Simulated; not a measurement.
**Geometry relaxation of ScAl₂N₃ (part 1 of 2)**

ScAl₂N₃ (Cm, 12 atoms in the cell), computed with DFT PBEsol, scalar-relativistic, plane waves, PAW, no spin polarisation.

The structure was made by swapping elements on the sites of another compound; it need not be a known phase. It belongs to a series of runs on one base structure; here: Ga -> Sc on all its sites, cell and atoms relaxed. Figures and captions count atoms from 1; the log counts them from 0 in places.

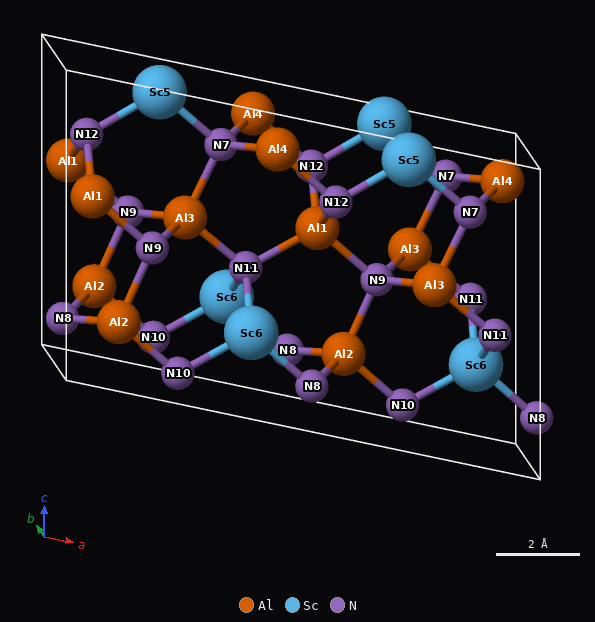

*The starting structure (ball-and-stick view of the cell 2 times as large as that of the calculation, set on its symmetry axes, seen slightly off an axis; atoms are numbered from 1 in the order of the input). An atom can appear more than once, as a periodic image.*

Results in brief

- outcome: converged
- space group (tolerance 0.01 Å): Cm (8)
- electrons treated: 64
- free energy: −8609.5908 eV
- Fermi energy: 9.283 eV
- gap on the k-point mesh: 3.52 eV
- pressure: −0.22 GPa
- final volume: 139.62 Å³
- largest force (length of the vector) at the end: 0.013 eV/Å
- final cell: a = 6.040 Å, b = 6.040 Å, c = 7.588 Å, α = 102.41°, β = 102.41°, γ = 31.15°
- hardware: 2 threads of Arm Neoverse V2, 24 GiB of memory available, shared host
- wall time: 97 s (CPU time 3.2 min)
- peak memory: 0.57 GiB

The input
```yaml
crystal:
  lattice:
    - [6.0446124593, -1.6501597498, 0.0009594274]
    - [6.0446124593, 1.6501597498, 0.0009594274]
    - [-1.9957261808, 0.0, 7.5519111466]
  atoms:
    - { symbol: Al, position: [0.9442094829, 0.9442094829, 0.3892317942] }
    - { symbol: Al, position: [0.8889313905, 0.8889313905, 0.7767015036] }
    - { symbol: Al, position: [0.223141811, 0.223141811, 0.4445132117] }
    - { symbol: Al, position: [0.5540491763, 0.5540491763, 0.1130296846] }
    - { symbol: Sc, position: [0.2770821302, 0.2770821302, 0.0576223522] }
    - { symbol: Sc, position: [0.6096504598, 0.6096504598, 0.7217877031] }
    - { symbol: "N", position: [0.1476133206, 0.1476133206, 0.1850004133] }
    - { symbol: "N", position: [0.4816489578, 0.4816489578, 0.8524466906] }
    - { symbol: "N", position: [0.8183309532, 0.8183309532, 0.5150587638] }
    - { symbol: "N", position: [0.7644028747, 0.7644028747, 0.9017209733] }
    - { symbol: "N", position: [0.0952971031, 0.0952971031, 0.5647077552] }
    - { symbol: "N", position: [0.43100734, 0.43100734, 0.2429801442] }
basis:
  ecutwfc: 420
kpoints:
  mp_grid: { grid: [6, 6, 4] }
hamiltonian:
  xc: pbesol
scf:
  occupations: { method: gaussian, width: 0.1 }
output:
  forces: true
  stress: true
  eigenvalues: true
relax:
  adjacent_minimum: "off"
  f_tol: 0.05
  max_steps: 60
  cell: { stress_tol: 0.5 }
```

Run as:
```bash
dft run input.yaml --threads 2 --pin off --max-ram 5120MiB --backend cpu --events-out ev --progress --plain --runs-dir out
```

The program's output
```
Engine: dft, aarch64-unknown-linux-gnu
Pseudopotentials: kind: paw
Pseudopotential: Al, paw, valence charge 3, recommended cutoff 420 eV (normal), Al.paw
Pseudopotential: Sc, paw, valence charge 11, recommended cutoff 420 eV (normal), Sc.paw
Pseudopotential: N, paw, valence charge 5, recommended cutoff 420 eV (normal), N.paw
Functional definition: PBEsol
  exchange = pbesol_x
  correlation = pbesol_c
Crystal: 12 atoms, lattice volume = 150.661 Å³
Basis set: ecut = 420 eV, 2945 PW (Γ), exchange–correlation on 90×90×108 points (8 copies of the dense FFT grid, shifted against one another)
Bands: 44, of which v1, the nominal top of the filled ones, is band 32 counted from 1 (31 counted from 0)
Symmetry: 2 space group operations
Space group: Cm (ITA 8), of the structure as read, at distance tolerance 5.3e-5 Å
k-points: 47 of 144 (time reversal used)
Non-local potential: Al, projectors of the file, l = 0: 2, l = 1: 2, l = 2: 1
Non-local potential: Sc, projectors of the file, l = 0: 3, l = 1: 2, l = 2: 3, l = 3: 1
Non-local potential: N, projectors of the file, l = 0: 2, l = 1: 2, l = 2: 1
PAW form: soft (Blöchl's): semilocal exchange-correlation on the pseudo side does not see the compensation charge
PAW frozen core: Al, regenerated for the run's functional, and the local potential with it (the file was generated under x = pbe(κ = 0.804, μ = 0.2195149727645171), c = pbe(β = 0.06672455060314922))
PAW frozen core: Sc, regenerated for the run's functional, and the local potential with it (the file was generated under x = pbe(κ = 0.804, μ = 0.2195149727645171), c = pbe(β = 0.06672455060314922))
PAW frozen core: N, regenerated for the run's functional, and the local potential with it (the file was generated under x = pbe(κ = 0.804, μ = 0.2195149727645171), c = pbe(β = 0.06672455060314922))
PAW one-centre angular grid: Al, 110 points (default); XC on 64 Gauss nodes
PAW one-centre angular grid: Sc, 590 points (default); XC on 64 Gauss nodes
PAW one-centre angular grid: N, 110 points (default); XC on 64 Gauss nodes
Initial density: superposition of atomic densities (neutral atoms: chi_scale 0, normalization atom), corrected by the library's trained network
Initial wavefunctions: pseudopotential atomic-orbital guess
Functional: x = pbesol(κ = 0.804, μ = 0.12345679012345678), c = pbesol(β = 0.046)
SCF iter   1: F=—  HF=-8608.862258 eV  |F-HF|=—  |Δ(HF+E_count)|=         —  Δρ=9.93e-3  dr2=1.65e-1  ethr=1.77e-3  ⟨swp⟩=6.1  Hψ=9406  notcnv=0
preconditioner: auto → Resta (q_TF=auto, 2.365 Å⁻¹)  ε∞=5.4  [insulator: Δε(μ)=2.945 eV  Ē_g=10.032 eV  σ=0.100 eV  W_gap=1.00  n_scr=32 (ndim 8)  ℏωp=21.0 eV  f_vac=0.000  D(μ)=0.00/eV (n_scr^D=0)  ε∞_Penn≈5.4]
SCF iter   2: F=—  HF=-8608.817854 eV  |F-HF|=—  |Δ(HF+E_count)|=   4.44e-2  Δρ=2.36e-3  dr2=1.17e-2  ethr=2.58e-4  ⟨swp⟩=2.1  Hψ=3499  notcnv=0  defer=175
SCF iter   3: F=—  HF=-8608.815253 eV  |F-HF|=—  |Δ(HF+E_count)|=   2.60e-3  Δρ=1.06e-3  dr2=2.67e-3  ethr=1.83e-5  ⟨swp⟩=2.7  Hψ=3127  notcnv=0  defer=175
SCF iter   4: F=—  HF=-8608.814735 eV  |F-HF|=—  |Δ(HF+E_count)|=   5.18e-4  Δρ=4.58e-4  dr2=3.67e-4  ethr=4.16e-6  ⟨swp⟩=2.0  Hψ=2472  notcnv=0  defer=175
SCF iter   5: F=—  HF=-8608.814700 eV  |F-HF|=—  |Δ(HF+E_count)|=   3.50e-5  Δρ=2.33e-4  dr2=1.16e-4  ethr=5.74e-7  ⟨swp⟩=2.0  Hψ=2894  notcnv=0  defer=175
SCF iter   6: F=—  HF=-8608.814682 eV  |F-HF|=—  |Δ(HF+E_count)|=   1.82e-5  Δρ=5.48e-5  dr2=5.11e-6  ethr=1.82e-7  ⟨swp⟩=2.0  Hψ=2737  notcnv=0  defer=175
SCF iter   7: F=—  HF=-8608.814653 eV  |F-HF|=—  |Δ(HF+E_count)|=   2.88e-5  Δρ=2.15e-5  dr2=7.62e-7  ethr=7.99e-9  ⟨swp⟩=2.0  Hψ=3147  notcnv=0  defer=223
SCF iter   8: F=—  HF=-8608.814653 eV  |F-HF|=—  |Δ(HF+E_count)|=   9.07e-8  Δρ=8.18e-6  dr2=1.16e-7  ethr=1.19e-9  ⟨swp⟩=2.0  Hψ=2954  notcnv=0  defer=223
SCF iter   9: F=-8608.814653 eV  HF=-8608.814653 eV  |F-HF|=6.00e-10  |Δ(HF+E_count)|=   6.50e-9  Δρ=1.83e-6  dr2=5.62e-9  ethr=1.56e-10  ⟨swp⟩=9.9  Hψ=7259  notcnv=0
SCF 1 converged in 9 iterations: F = -8608.814653 eV  dr2 = 5.62e-9
  greatest PAW one-centre occupation: 0.998 electrons in one spin orbital (limit 2), on the Sc atom at site 5 (counted from 0), in its partial waves of l = 0
relax step   1: F+E_penalty+E_count = -8608.81465324 eV  Δ(F+E_penalty+E_count) = +0.000e0 eV  max|allowed force component| = 1.500e0 eV/Å  Δτ_max = 0.0000 Å  P = -10.547 GPa  Ω = 150.661 Å³  (9 SCF iters, dr2 threshold 1.00e-7 eV, accepted)
Crystal: 12 atoms, lattice volume = 144.155 Å³
Basis set: ecut = 420 eV, 2849 PW (Γ), exchange–correlation on 90×90×108 points (8 copies of the dense FFT grid, shifted against one another)
Initial density: handed on by an earlier stage of this run
Initial wavefunctions: those handed on with the density
iter 1 solved again at ethr=4.65e-4 eV; its pass at ethr=3.10e-3 eV (dr2=2.98e-1 eV) is discarded
SCF iter   1: F=—  HF=-8609.524629 eV  |F-HF|=—  |Δ(HF+E_count)|=         —  Δρ=1.27e-2  dr2=2.98e-1  ethr=4.65e-4  ⟨swp⟩=1.1  Hψ=11788  notcnv=0
preconditioner: auto → Resta (q_TF=auto, 2.383 Å⁻¹)  ε∞=5.3  [insulator: Δε(μ)=3.445 eV  Ē_g=10.351 eV  σ=0.100 eV  W_gap=1.00  n_scr=30 (ndim 8)  ℏωp=21.4 eV  f_vac=0.000  D(μ)=0.00/eV (n_scr^D=0)  ε∞_Penn≈5.3]
SCF iter   2: F=—  HF=-8609.458020 eV  |F-HF|=—  |Δ(HF+E_count)|=   6.66e-2  Δρ=4.32e-3  dr2=2.12e-2  ethr=4.65e-4  ⟨swp⟩=2.1  Hψ=3571  notcnv=0
SCF iter   3: F=—  HF=-8609.453669 eV  |F-HF|=—  |Δ(HF+E_count)|=   4.35e-3  Δρ=2.06e-3  dr2=6.65e-3  ethr=3.31e-5  ⟨swp⟩=2.6  Hψ=3255  notcnv=0
SCF iter   4: F=—  HF=-8609.452280 eV  |F-HF|=—  |Δ(HF+E_count)|=   1.39e-3  Δρ=6.13e-4  dr2=5.93e-4  ethr=1.04e-5  ⟨swp⟩=2.1  Hψ=2805  notcnv=0
SCF iter   5: F=—  HF=-8609.452245 eV  |F-HF|=—  |Δ(HF+E_count)|=   3.48e-5  Δρ=2.10e-4  dr2=9.77e-5  ethr=9.27e-7  ⟨swp⟩=2.0  Hψ=3048  notcnv=0
SCF iter   6: F=—  HF=-8609.452240 eV  |F-HF|=—  |Δ(HF+E_count)|=   4.90e-6  Δρ=6.78e-5  dr2=8.32e-6  ethr=1.53e-7  ⟨swp⟩=2.2  Hψ=2717  notcnv=0
SCF iter   7: F=—  HF=-8609.452241 eV  |F-HF|=—  |Δ(HF+E_count)|=   6.91e-8  Δρ=3.30e-5  dr2=1.59e-6  ethr=1.87e-9  ⟨swp⟩=7.6  Hψ=8911  notcnv=0
SCF iter   8: F=-8609.452240 eV  HF=-8609.452240 eV  |F-HF|=3.22e-8  |Δ(HF+E_count)|=   1.08e-7  Δρ=8.55e-6  dr2=1.19e-7  ethr=1.87e-9  ⟨swp⟩=5.0  Hψ=6857  notcnv=0
the search or the solves at the SCF's close seem to have found levels that the self-consistency loop had missed (the run counts 1). By its estimate they hold under 1e-12 electrons; where the run keeps them, the occupations were computed again with them
SCF 2 converged in 8 iterations: F = -8609.452240 eV  dr2 = 1.19e-7
relax step   2: F+E_penalty+E_count = -8609.45224040 eV  Δ(F+E_penalty+E_count) = -6.376e-1 eV  max|allowed force component| = 6.886e-1 eV/Å  Δτ_max = 0.0699 Å  P = -5.028 GPa  Ω = 144.155 Å³  energy of the carried Pulay correction = +1.654e-2 eV  (8 SCF iters, dr2 threshold 1.20e-6 eV, accepted)
Crystal: 12 atoms, lattice volume = 138.731 Å³
Basis set: ecut = 420 eV, 2731 PW (Γ), exchange–correlation on 90×90×108 points (8 copies of the dense FFT grid, shifted against one another)
iter 1 solved again at ethr=3.62e-4 eV; its pass at ethr=3.10e-3 eV (dr2=2.32e-1 eV) is discarded
SCF iter   1: F=—  HF=-8609.657123 eV  |F-HF|=—  |Δ(HF+E_count)|=         —  Δρ=1.14e-2  dr2=2.33e-1  ethr=3.62e-4  ⟨swp⟩=1.0  Hψ=11410  notcnv=0
preconditioner: auto → Resta (q_TF=auto, 2.398 Å⁻¹)  ε∞=5.3  [insulator: Δε(μ)=3.720 eV  Ē_g=10.484 eV  σ=0.100 eV  W_gap=1.00  n_scr=30 (ndim 8)  ℏωp=21.8 eV  f_vac=0.000  D(μ)=0.00/eV (n_scr^D=0)  ε∞_Penn≈5.3]
SCF iter   2: F=—  HF=-8609.604066 eV  |F-HF|=—  |Δ(HF+E_count)|=   5.31e-2  Δρ=3.73e-3  dr2=1.54e-2  ethr=3.62e-4  ⟨swp⟩=2.1  Hψ=3553  notcnv=0
SCF iter   3: F=—  HF=-8609.600569 eV  |F-HF|=—  |Δ(HF+E_count)|=   3.50e-3  Δρ=1.70e-3  dr2=4.38e-3  ethr=2.41e-5  ⟨swp⟩=2.2  Hψ=3088  notcnv=0
SCF iter   4: F=—  HF=-8609.599613 eV  |F-HF|=—  |Δ(HF+E_count)|=   9.57e-4  Δρ=4.81e-4  dr2=3.83e-4  ethr=6.84e-6  ⟨swp⟩=2.6  Hψ=3213  notcnv=0
SCF iter   5: F=—  HF=-8609.599652 eV  |F-HF|=—  |Δ(HF+E_count)|=   3.97e-5  Δρ=1.67e-4  dr2=4.74e-5  ethr=5.98e-7  ⟨swp⟩=2.0  Hψ=3015  notcnv=0
SCF iter   6: F=—  HF=-8609.599655 eV  |F-HF|=—  |Δ(HF+E_count)|=   2.38e-6  Δρ=4.20e-5  dr2=2.68e-6  ethr=7.40e-8  ⟨swp⟩=2.4  Hψ=2875  notcnv=0
SCF iter   7: F=-8609.599655 eV  HF=-8609.599655 eV  |F-HF|=1.83e-7  |Δ(HF+E_count)|=   6.10e-7  Δρ=1.91e-5  dr2=4.68e-7  ethr=1.87e-9  ⟨swp⟩=6.9  Hψ=8362  notcnv=0
the search or the solves at the SCF's close seem to have found levels that the self-consistency loop had missed (the run counts 5). By its estimate they hold under 1e-12 electrons; where the run keeps them, the occupations were computed again with them
SCF 3 converged in 7 iterations: F = -8609.599655 eV  dr2 = 4.68e-7
relax step   3: F+E_penalty+E_count = -8609.59965499 eV  Δ(F+E_penalty+E_count) = -1.474e-1 eV  max|allowed force component| = 2.914e-1 eV/Å  Δτ_max = 0.0571 Å  P = +1.376 GPa  Ω = 138.731 Å³  energy of the carried Pulay correction = +3.090e-2 eV  (7 SCF iters, dr2 threshold 1.20e-6 eV, accepted)
Crystal: 12 atoms, lattice volume = 139.637 Å³
Basis set: ecut = 420 eV, 2755 PW (Γ), exchange–correlation on 90×90×108 points (8 copies of the dense FFT grid, shifted against one another)
iter 1 solved again at ethr=1.55e-5 eV; its pass at ethr=3.10e-3 eV (dr2=9.94e-3 eV) is discarded
SCF iter   1: F=—  HF=-8609.611509 eV  |F-HF|=—  |Δ(HF+E_count)|=         —  Δρ=2.84e-3  dr2=9.66e-3  ethr=1.55e-5  ⟨swp⟩=1.4  Hψ=8263  notcnv=0
preconditioner: auto → Resta (q_TF=auto, 2.396 Å⁻¹)  ε∞=5.4  [insulator: Δε(μ)=3.516 eV  Ē_g=10.350 eV  σ=0.100 eV  W_gap=1.00  n_scr=30 (ndim 8)  ℏωp=21.8 eV  f_vac=0.000  D(μ)=0.00/eV (n_scr^D=0)  ε∞_Penn≈5.4]
SCF iter   2: F=—  HF=-8609.609433 eV  |F-HF|=—  |Δ(HF+E_count)|=   2.08e-3  Δρ=1.21e-3  dr2=1.36e-3  ethr=1.51e-5  ⟨swp⟩=2.0  Hψ=2961  notcnv=0
SCF iter   3: F=—  HF=-8609.609213 eV  |F-HF|=—  |Δ(HF+E_count)|=   2.20e-4  Δρ=5.98e-4  dr2=3.74e-4  ethr=2.13e-6  ⟨swp⟩=2.4  Hψ=3115  notcnv=0
SCF iter   4: F=—  HF=-8609.609259 eV  |F-HF|=—  |Δ(HF+E_count)|=   4.61e-5  Δρ=1.07e-4  dr2=1.83e-5  ethr=5.85e-7  ⟨swp⟩=2.2  Hψ=2925  notcnv=0
SCF iter   5: F=—  HF=-8609.609258 eV  |F-HF|=—  |Δ(HF+E_count)|=   7.94e-7  Δρ=5.01e-5  dr2=3.14e-6  ethr=2.85e-8  ⟨swp⟩=2.0  Hψ=2975  notcnv=0
SCF iter   6: F=-8609.609258 eV  HF=-8609.609258 eV  |F-HF|=9.08e-8  |Δ(HF+E_count)|=   2.17e-7  Δρ=1.51e-5  dr2=3.48e-7  ethr=1.87e-9  ⟨swp⟩=6.4  Hψ=8176  notcnv=0
SCF 4 converged in 6 iterations: F = -8609.609258 eV  dr2 = 3.48e-7
relax step   4: F+E_penalty+E_count = -8609.60925763 eV  Δ(F+E_penalty+E_count) = -9.603e-3 eV  max|allowed force component| = 5.048e-2 eV/Å  Δτ_max = 0.0234 Å  P = -0.003 GPa  Ω = 139.637 Å³  energy of the carried Pulay correction = +2.847e-2 eV  (6 SCF iters, dr2 threshold 1.20e-6 eV, accepted)
Crystal: 12 atoms, lattice volume = 139.616 Å³
Basis set: ecut = 420 eV, 2751 PW (Γ), exchange–correlation on 90×90×108 points (8 copies of the dense FFT grid, shifted against one another)
iter 1 solved again at ethr=4.35e-7 eV; its pass at ethr=3.10e-3 eV (dr2=2.79e-4 eV) is discarded
SCF iter   1: F=—  HF=-8609.609580 eV  |F-HF|=—  |Δ(HF+E_count)|=         —  Δρ=4.52e-4  dr2=2.89e-4  ethr=4.35e-7  ⟨swp⟩=2.3  Hψ=8112  notcnv=0
preconditioner: auto → Resta (q_TF=auto, 2.396 Å⁻¹)  ε∞=5.4  [insulator: Δε(μ)=3.524 eV  Ē_g=10.364 eV  σ=0.100 eV  W_gap=1.00  n_scr=30 (ndim 8)  ℏωp=21.8 eV  f_vac=0.000  D(μ)=0.00/eV (n_scr^D=0)  ε∞_Penn≈5.4]
SCF iter   2: F=—  HF=-8609.609517 eV  |F-HF|=—  |Δ(HF+E_count)|=   6.27e-5  Δρ=2.24e-4  dr2=6.79e-5  ethr=4.35e-7  ⟨swp⟩=2.8  Hψ=3059  notcnv=0
SCF iter   3: F=—  HF=-8609.609604 eV  |F-HF|=—  |Δ(HF+E_count)|=   8.67e-5  Δρ=8.56e-5  dr2=1.14e-5  ethr=1.06e-7  ⟨swp⟩=2.0  Hψ=2910  notcnv=0
SCF iter   4: F=—  HF=-8609.609602 eV  |F-HF|=—  |Δ(HF+E_count)|=   2.44e-6  Δρ=1.93e-5  dr2=5.10e-7  ethr=1.78e-8  ⟨swp⟩=2.0  Hψ=2881  notcnv=0
SCF iter   5: F=-8609.609602 eV  HF=-8609.609602 eV  |F-HF|=3.54e-8  |Δ(HF+E_count)|=   4.75e-8  Δρ=6.74e-6  dr2=6.65e-8  ethr=2.49e-10  ⟨swp⟩=5.8  Hψ=7531  notcnv=0
SCF 5 converged in 5 iterations: F = -8609.609602 eV  dr2 = 6.65e-8
relax step   5: F+E_penalty+E_count = -8609.60960162 eV  Δ(F+E_penalty+E_count) = -3.440e-4 eV  max|allowed force component| = 1.050e-2 eV/Å  Δτ_max = 0.0048 Å  P = +0.016 GPa  Ω = 139.616 Å³  energy of the carried Pulay correction = +2.852e-2 eV  (5 SCF iters, dr2 threshold 1.59e-7 eV, accepted)
Initial wavefunctions: pseudopotential atomic-orbital guess (no wavefunctions were taken with the density)
iter 1 solved again at ethr=2.35e-7 eV; its pass at ethr=3.10e-3 eV (dr2=1.50e-4 eV) is discarded
SCF iter   1: F=—  HF=-8609.590788 eV  |F-HF|=—  |Δ(HF+E_count)|=         —  Δρ=3.24e-4  dr2=2.05e-5  ethr=2.35e-7  ⟨swp⟩=2.6  Hψ=13489  notcnv=0
preconditioner: auto → Resta (q_TF=auto, 2.396 Å⁻¹)  ε∞=5.4  [insulator: Δε(μ)=3.523 eV  Ē_g=10.364 eV  σ=0.100 eV  W_gap=1.00  n_scr=30 (ndim 8)  ℏωp=21.8 eV  f_vac=0.000  D(μ)=0.00/eV (n_scr^D=0)  ε∞_Penn≈5.4]
SCF iter   2: F=—  HF=-8609.590873 eV  |F-HF|=—  |Δ(HF+E_count)|=   8.50e-5  Δρ=1.63e-4  dr2=5.36e-6  ethr=3.20e-8  ⟨swp⟩=2.0  Hψ=3134  notcnv=0
SCF iter   3: F=—  HF=-8609.590795 eV  |F-HF|=—  |Δ(HF+E_count)|=   7.74e-5  Δρ=5.13e-5  dr2=6.05e-7  ethr=8.38e-9  ⟨swp⟩=2.5  Hψ=2980  notcnv=0
SCF iter   4: F=—  HF=-8609.590796 eV  |F-HF|=—  |Δ(HF+E_count)|=   1.06e-6  Δρ=4.88e-6  dr2=2.34e-8  ethr=9.45e-10  ⟨swp⟩=2.0  Hψ=3129  notcnv=0
SCF iter   5: F=-8609.590796 eV  HF=-8609.590796 eV  |F-HF|=2.76e-10  |Δ(HF+E_count)|=  3.40e-10  Δρ=1.47e-6  dr2=1.59e-9  ethr=1.87e-11  ⟨swp⟩=5.7  Hψ=7037  notcnv=0
SCF 6 converged in 5 iterations: F = -8609.590796 eV  dr2 = 1.59e-9
relax step   6: F+E_penalty+E_count = -8609.59079649 eV  Δ(F+E_penalty+E_count) = +1.881e-2 eV  max|allowed force component| = 1.097e-2 eV/Å  Δτ_max = 0.0000 Å  P = -0.222 GPa  Ω = 139.616 Å³  stress off target by 2.89e-1 GPa  SCF on the basis re-selected at this cell (its energy is not comparable with the rows above)  (5 SCF iters)
```

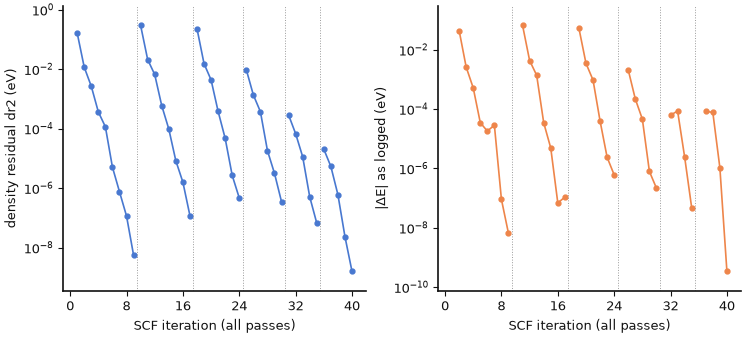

*Convergence of the self-consistent field: density residual dr2 and size of the energy change against the SCF iteration. The dotted lines part the SCF passes of the relaxation: geometry steps, rejected trials and re-solves on a re-selected basis.*

The 6 passes take 5 to 9 iterations each, 40 in all.
